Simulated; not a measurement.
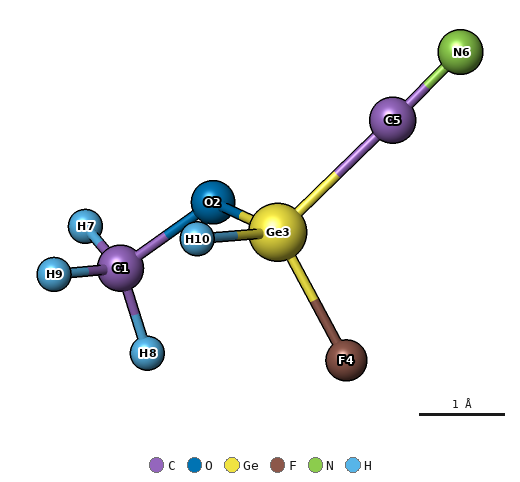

*The starting structure (ball-and-stick view, seen at a tilt; atoms are numbered from 1 in the order of the input). Sticks mark near contacts.*

Bond lengths as drawn: C–Ge 1.91 Å, C–H 1.09 to 1.10 Å, C–N 1.15 Å, C–O 1.42 Å, F–Ge 1.73 Å, Ge–H 1.53 Å and Ge–O 1.74 Å.

# C2H4FGeNO: molecular dynamics (part 1 of 2)

System: C2H4FGeNO, SMILES C[O][GeH]([F])[C]#N.
Method: UKS PBE-d3bjatm/6-31G*.

The geometry comes from this level: PBE0-D4/def2-TZVP. Figures and captions count atoms from 1; the log counts them from 0 in places.

### What the program printed
```
Functional definition: PBE
  name "PBE"
  cite "Perdew, Burke & Ernzerhof, Phys. Rev. Lett. 77, 3865 (1996) doi:10.1103/PhysRevLett.77.3865"
  parent pbe
  parameter kappa = 0.804
  parameter beta = 0.06672455060314922
  exchange = pbe_x(kappa = kappa, mu = beta*pi^2/3)
  correlation = pbe_c(beta = beta)
1304 factors; their error is unknown
mean field evaluation 1: about -64875.8282 eV, gradient 5.2e1 eV
mean field evaluation 2: about -64825.4108 eV, gradient 1.2e2 eV
mean field evaluation 4: about -64885.5343 eV, gradient 1.4e1 eV
mean field evaluation 8: about -64886.2479 eV, gradient 1.8e-1 eV
mean field evaluation 16: about -64886.1857 eV, gradient 7.0e-4 eV
mean field -64886.18567638 eV, -2384.5233421705 hartree, gradient 4.7e-5 eV, S^2 0.000000; 0 other end points of the search recorded, 0 dependent functions left out
the calculation of the forces begins
reference -64886.18571479 eV, -2384.5233435823 hartree; 36, 36 occupied and 82, 82 virtual orbitals, 1304 factors
md step     0: t =     0.00 fs  T =  1000.0 K  F+E_penalty+E_count = -64886.37817352 eV  E_kin = 1.034080 eV  conserved = -64885.34409352 eV  (32 SCF iters)
these checks for a lower state are left out or cut short: starts, cluster_reference, orbital_swaps, neighbouring_geometries, increment
1304 factors; their error is unknown
mean field -64886.18002637 eV, -2384.5231345368 hartree, gradient 1.1e-5 eV, S^2 0.000000; 0 other end points of the search recorded, 0 dependent functions left out
the calculation of the forces begins
reference -64886.18006482 eV, -2384.5231359496 hartree; 36, 36 occupied and 82, 82 virtual orbitals, 1304 factors
md step     1: t =     0.50 fs  T =   994.9 K  F+E_penalty+E_count = -64886.37280636 eV  E_kin = 1.028780 eV  conserved = -64885.34402674 eV  (35 SCF iters)
[... from here on the SCF iterations and repeated set-up lines of each step are left out, up to the last step ...]
md step     2: t =     1.00 fs  T =   978.6 K  F+E_penalty+E_count = -64886.35586279 eV  E_kin = 1.011921 eV  conserved = -64885.34394213 eV  (35 SCF iters)
md step     3: t =     1.50 fs  T =   952.4 K  F+E_penalty+E_count = -64886.32868099 eV  E_kin = 0.984824 eV  conserved = -64885.34385682 eV  (35 SCF iters)
md step     4: t =     2.00 fs  T =   917.6 K  F+E_penalty+E_count = -64886.29263269 eV  E_kin = 0.948856 eV  conserved = -64885.34377715 eV  (36 SCF iters)
md step     5: t =     2.50 fs  T =   875.5 K  F+E_penalty+E_count = -64886.24902450 eV  E_kin = 0.905331 eV  conserved = -64885.34369384 eV  (36 SCF iters)
md step     6: t =     3.00 fs  T =   827.4 K  F+E_penalty+E_count = -64886.19923124 eV  E_kin = 0.855645 eV  conserved = -64885.34358666 eV  (36 SCF iters)
md step     7: t =     3.50 fs  T =   775.1 K  F+E_penalty+E_count = -64886.14499371 eV  E_kin = 0.801557 eV  conserved = -64885.34343647 eV  (36 SCF iters)
md step     8: t =     4.00 fs  T =   720.9 K  F+E_penalty+E_count = -64886.08870629 eV  E_kin = 0.745469 eV  conserved = -64885.34323742 eV  (36 SCF iters)
md step     9: t =     4.50 fs  T =   667.8 K  F+E_penalty+E_count = -64886.03350975 eV  E_kin = 0.690508 eV  conserved = -64885.34300177 eV  (37 SCF iters)
md step    10: t =     5.00 fs  T =   619.2 K  F+E_penalty+E_count = -64885.98310079 eV  E_kin = 0.640342 eV  conserved = -64885.34275881 eV  (36 SCF iters)
md step    11: t =     5.50 fs  T =   579.0 K  F+E_penalty+E_count = -64885.94128921 eV  E_kin = 0.598744 eV  conserved = -64885.34254531 eV  (37 SCF iters)
md step    12: t =     6.00 fs  T =   550.3 K  F+E_penalty+E_count = -64885.91143123 eV  E_kin = 0.569035 eV  conserved = -64885.34239574 eV  (36 SCF iters)
md step    13: t =     6.50 fs  T =   535.3 K  F+E_penalty+E_count = -64885.89588489 eV  E_kin = 0.553549 eV  conserved = -64885.34233565 eV  (36 SCF iters)
md step    14: t =     7.00 fs  T =   535.0 K  F+E_penalty+E_count = -64885.89560172 eV  E_kin = 0.553224 eV  conserved = -64885.34237725 eV  (36 SCF iters)
md step    15: t =     7.50 fs  T =   548.7 K  F+E_penalty+E_count = -64885.90992326 eV  E_kin = 0.567404 eV  conserved = -64885.34251884 eV  (36 SCF iters)
md step    16: t =     8.00 fs  T =   574.3 K  F+E_penalty+E_count = -64885.93660157 eV  E_kin = 0.593856 eV  conserved = -64885.34274552 eV  (37 SCF iters)
md step    17: t =     8.50 fs  T =   608.3 K  F+E_penalty+E_count = -64885.97203162 eV  E_kin = 0.629000 eV  conserved = -64885.34303154 eV  (34 SCF iters)
md step    18: t =     9.00 fs  T =   646.3 K  F+E_penalty+E_count = -64886.01165841 eV  E_kin = 0.668314 eV  conserved = -64885.34334445 eV  (36 SCF iters)
md step    19: t =     9.50 fs  T =   683.6 K  F+E_penalty+E_count = -64886.05049977 eV  E_kin = 0.706853 eV  conserved = -64885.34364709 eV  (37 SCF iters)
md step    20: t =    10.00 fs  T =   715.4 K  F+E_penalty+E_count = -64886.08372707 eV  E_kin = 0.739822 eV  conserved = -64885.34390495 eV  (36 SCF iters)
md step    21: t =    10.50 fs  T =   738.0 K  F+E_penalty+E_count = -64886.10722633 eV  E_kin = 0.763138 eV  conserved = -64885.34408795 eV  (37 SCF iters)
md step    22: t =    11.00 fs  T =   748.4 K  F+E_penalty+E_count = -64886.11808671 eV  E_kin = 0.773914 eV  conserved = -64885.34417257 eV  (36 SCF iters)
md step    23: t =    11.50 fs  T =   745.4 K  F+E_penalty+E_count = -64886.11496475 eV  E_kin = 0.770818 eV  conserved = -64885.34414723 eV  (36 SCF iters)
md step    24: t =    12.00 fs  T =   729.4 K  F+E_penalty+E_count = -64886.09825959 eV  E_kin = 0.754243 eV  conserved = -64885.34401627 eV  (36 SCF iters)
md step    25: t =    12.50 fs  T =   702.3 K  F+E_penalty+E_count = -64886.07002825 eV  E_kin = 0.726224 eV  conserved = -64885.34380447 eV  (36 SCF iters)
md step    26: t =    13.00 fs  T =   667.3 K  F+E_penalty+E_count = -64886.03357950 eV  E_kin = 0.690023 eV  conserved = -64885.34355674 eV  (35 SCF iters)
md step    27: t =    13.50 fs  T =   628.0 K  F+E_penalty+E_count = -64885.99276879 eV  E_kin = 0.649442 eV  conserved = -64885.34332651 eV  (36 SCF iters)
md step    28: t =    14.00 fs  T =   588.0 K  F+E_penalty+E_count = -64885.95116854 eV  E_kin = 0.608012 eV  conserved = -64885.34315704 eV  (36 SCF iters)
md step    29: t =    14.50 fs  T =   549.6 K  F+E_penalty+E_count = -64885.91140081 eV  E_kin = 0.568335 eV  conserved = -64885.34306533 eV  (36 SCF iters)
these checks for a lower state are left out or cut short: starts, cluster_reference, orbital_swaps, neighbouring_geometries, increment
1304 factors; their error is unknown
mean field -64885.68426791 eV, -2384.5049157492 hartree, gradient 1.8e-5 eV, S^2 0.000000; 0 other end points of the search recorded, 0 dependent functions left out
the calculation of the forces begins
reference -64885.68430657 eV, -2384.5049171698 hartree; 36, 36 occupied and 82, 82 virtual orbitals, 1304 factors
1304 factors; their error is unknown
mean field evaluation 256: about -64885.0039 eV, gradient 1.4e1 eV
mean field -64885.68426791 eV, -2384.5049157492 hartree, gradient 1.8e-5 eV, S^2 0.000000; 1 other end points of the search recorded, 0 dependent functions left out
the calculation of the forces begins
reference -64885.68430657 eV, -2384.5049171698 hartree; 36, 36 occupied and 82, 82 virtual orbitals, 1304 factors
md step    30: t =    15.00 fs  T =   514.3 K  F+E_penalty+E_count = -64885.87488227 eV  E_kin = 0.531846 eV  conserved = -64885.34303659 eV  (34 SCF iters)
```

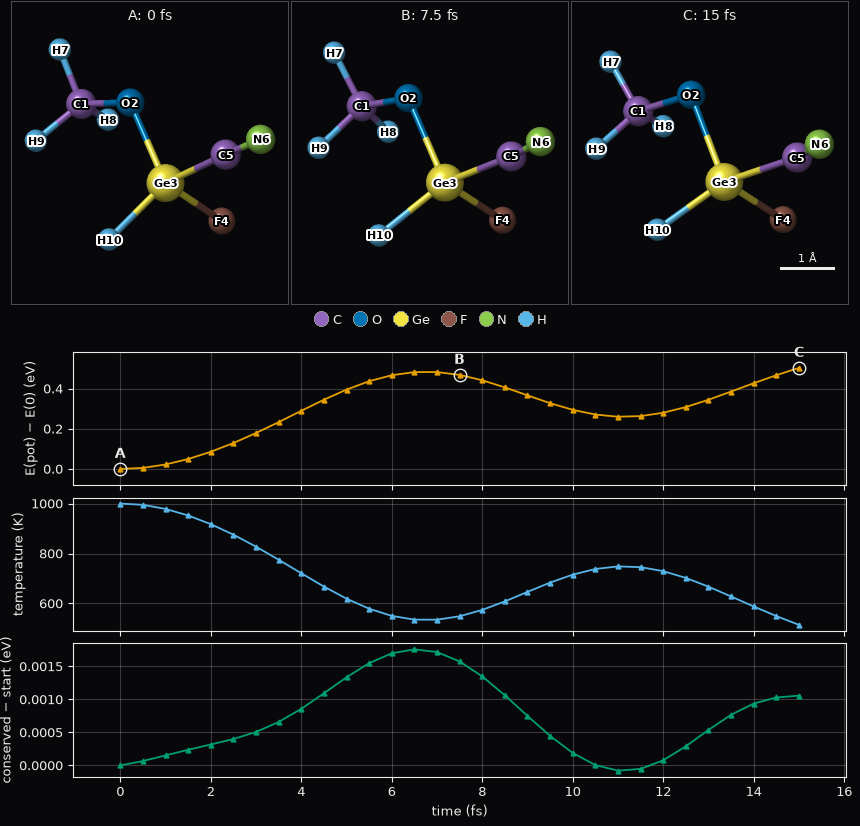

*Frames of the molecular dynamics (ball-and-stick, seen at a tilt) above the curves, on which the letters mark them.*

The trajectory kept here has 31 frames over 15 fs. The temperature starts at 1000 K, ranges from 514 to 1000 K and averages 649 K over the second half. The potential energy ends 0.503 eV above its first value. The conserved quantity stays within 0.0018 eV. After an unweighted best fit of the last frame on the first, the root-mean-square displacement is 0.19 Å, and H10 has moved furthest (0.32 Å).

```
Total energy: -64885.87492093 eV, -2384.5119221185 hartree
Atom 0 at     0.450726    -1.743167     0.088732 Å, force    -1.450323    -0.610164     0.688292 eV/Å
Atom 1 at    -0.163380    -0.568631     0.758275 Å, force     0.747334     0.038317    -1.433869 eV/Å
Atom 2 at    -0.019067     0.913488    -0.379293 Å, force    -2.232420    -1.592434     0.552548 eV/Å
Atom 3 at    -1.212027     0.642822    -1.679962 Å, force     0.790572     0.130960     0.376735 eV/Å
Atom 4 at    -0.913184     2.418776     0.518319 Å, force     1.695201    -2.668030    -1.559134 eV/Å
Atom 5 at    -1.004835     3.356426     1.185131 Å, force    -0.637291     2.227933     1.477726 eV/Å
Atom 6 at     0.535349    -2.612209     0.776865 Å, force     0.179248     0.734690     0.679267 eV/Å
Atom 7 at    -0.213462    -2.238452    -0.662158 Å, force     0.138704     0.945539    -0.297929 eV/Å
Atom 8 at     1.444837    -1.556366    -0.301018 Å, force     0.543248     0.307276    -0.404292 eV/Å
Atom 9 at     1.400649     0.863435    -0.955314 Å, force     0.225728     0.485913    -0.079344 eV/Å
Dipole moment:     0.670067    -0.489938    -0.316887 e Å
```

### Trajectory as extended XYZ (Å, eV, eV/Å), 20 of the 31 frames kept, from step=0 to step=30
```
10
Properties=species:S:1:pos:R:3:forces:R:3 step=0 time_fs=0.0 energy=-64886.37817 temperature=1000.0
C     0.3768   -1.7301    0.2316    0.0907  -0.0512  -0.1541
O    -0.0947   -0.4656    0.6669   -0.2503  -0.1512   0.8843
Ge   -0.0444    0.9037   -0.4103    0.1197   0.5056  -0.0736
F    -1.1686    0.6558   -1.6964   -0.4544  -0.0737  -0.5455
C    -0.7207    2.3647    0.6205    0.9538  -2.2103  -1.4438
N    -1.0875    3.2715    1.2259   -0.9532   2.3194   1.5508
H     0.4039   -2.3835    1.1042    0.0053  -0.2229   0.3083
H    -0.2914   -2.1678   -0.5157   -0.2218  -0.1845  -0.2588
H     1.3886   -1.6705   -0.1863    0.3600  -0.0043  -0.1577
H     1.3210    1.1706   -1.0375    0.3502   0.0731  -0.1098
10
Properties=species:S:1:pos:R:3:forces:R:3 step=2 time_fs=1.0 energy=-64886.35586 temperature=978.6
C     0.3747   -1.7266    0.2276    0.1326  -0.1544  -0.3517
O    -0.0943   -0.4852    0.6700   -0.5775   0.9944   0.8687
Ge   -0.0423    0.9054   -0.4084   -0.1553   0.0097   0.1531
F    -1.1717    0.6550   -1.6947   -0.3718  -0.0603  -0.4764
C    -0.7356    2.3641    0.6099    0.7638  -1.5679  -0.9929
N    -1.0817    3.2800    1.2254   -0.6980   1.6968   1.1321
H     0.4272   -2.3621    1.1083   -0.0916  -0.5227   0.2088
H    -0.2777   -2.1312   -0.5512   -0.2788  -0.4579  -0.0948
H     1.3724   -1.6395   -0.1913    0.8013  -0.0846  -0.2917
H     1.3217    1.1317   -1.0350    0.4754   0.1467  -0.1551
10
Properties=species:S:1:pos:R:3:forces:R:3 step=3 time_fs=1.5 energy=-64886.32868 temperature=952.4
C     0.3737   -1.7248    0.2255    0.2044  -0.2726  -0.4812
O    -0.0942   -0.4948    0.6718   -0.7476   1.5495   0.8810
Ge   -0.0413    0.9063   -0.4075   -0.2578  -0.2234   0.2304
F    -1.1733    0.6545   -1.6940   -0.3277  -0.0535  -0.4399
C    -0.7428    2.3633    0.6043    0.6259  -1.1031  -0.6694
N    -1.0790    3.2847    1.2254   -0.5334   1.2524   0.8312
H     0.4385   -2.3532    1.1112   -0.1332  -0.6304   0.1124
H    -0.2719   -2.1143   -0.5694   -0.2684  -0.5649   0.0222
H     1.3670   -1.6242   -0.1948    0.9326  -0.1281  -0.3234
H     1.3237    1.1128   -1.0343    0.5053   0.1742  -0.1633
10
Properties=species:S:1:pos:R:3:forces:R:3 step=5 time_fs=2.5 energy=-64886.24902 temperature=875.5
C     0.3719   -1.7216    0.2209    0.5112  -0.5903  -0.7970
O    -0.0945   -0.5132    0.6757   -1.0822   2.5734   0.9339
Ge   -0.0392    0.9080   -0.4055   -0.3849  -0.6494   0.3117
F    -1.1766    0.6536   -1.6927   -0.2344  -0.0398  -0.3636
C    -0.7569    2.3610    0.5928    0.3283  -0.0302   0.0777
N    -1.0738    3.2947    1.2258   -0.1916   0.2333   0.1363
H     0.4602   -2.3399    1.1175   -0.2046  -0.7547  -0.1579
H    -0.2621   -2.0849   -0.6054   -0.1905  -0.7218   0.2990
H     1.3629   -1.5947   -0.2041    0.9593  -0.2330  -0.2941
H     1.3313    1.0762   -1.0340    0.4894   0.2126  -0.1463
10
Properties=species:S:1:pos:R:3:forces:R:3 step=6 time_fs=3.0 energy=-64886.19923 temperature=827.4
C     0.3711   -1.7201    0.2184    0.7446  -0.7623  -0.9715
O    -0.0948   -0.5219    0.6778   -1.2376   3.0230   0.9673
Ge   -0.0382    0.9089   -0.4046   -0.4115  -0.8393   0.3191
F    -1.1783    0.6531   -1.6922   -0.1857  -0.0328  -0.3241
C    -0.7638    2.3598    0.5870    0.1905   0.5190   0.4616
N    -1.0712    3.2998    1.2261   -0.0349  -0.2865  -0.2207
H     0.4703   -2.3360    1.1202   -0.2351  -0.7761  -0.3162
H    -0.2579   -2.0727   -0.6225   -0.1357  -0.7749   0.4422
H     1.3643   -1.5808   -0.2099    0.8608  -0.2954  -0.2362
H     1.3369    1.0586   -1.0344    0.4447   0.2254  -0.1214
10
Properties=species:S:1:pos:R:3:forces:R:3 step=8 time_fs=4.0 energy=-64886.08871 temperature=720.9
C     0.3700   -1.7177    0.2128    1.3031  -1.0716  -1.3063
O    -0.0961   -0.5378    0.6826   -1.5016   3.7558   1.0261
Ge   -0.0362    0.9104   -0.4026   -0.4082  -1.1693   0.2835
F    -1.1817    0.6521   -1.6912   -0.0854  -0.0184  -0.2434
C    -0.7776    2.3579    0.5758   -0.0242   1.5181   1.1640
N    -1.0662    3.3097    1.2265    0.2156  -1.2319  -0.8752
H     0.4888   -2.3336    1.1231   -0.2858  -0.7583  -0.6298
H    -0.2504   -2.0540   -0.6531   -0.0257  -0.8387   0.6951
H     1.3730   -1.5551   -0.2229    0.5164  -0.4297  -0.0680
H     1.3511    1.0252   -1.0360    0.2958   0.2439  -0.0460
```

The run behind this (10 atoms in its input) took 63 s (wall time) on 4 threads of Intel Xeon at 2.8 GHz. Launch command: `dft run in.yaml --threads 4 --pin off --events-out ev --progress --plain --max-ram 10444MiB`. The host was shared, and the program was a development build.
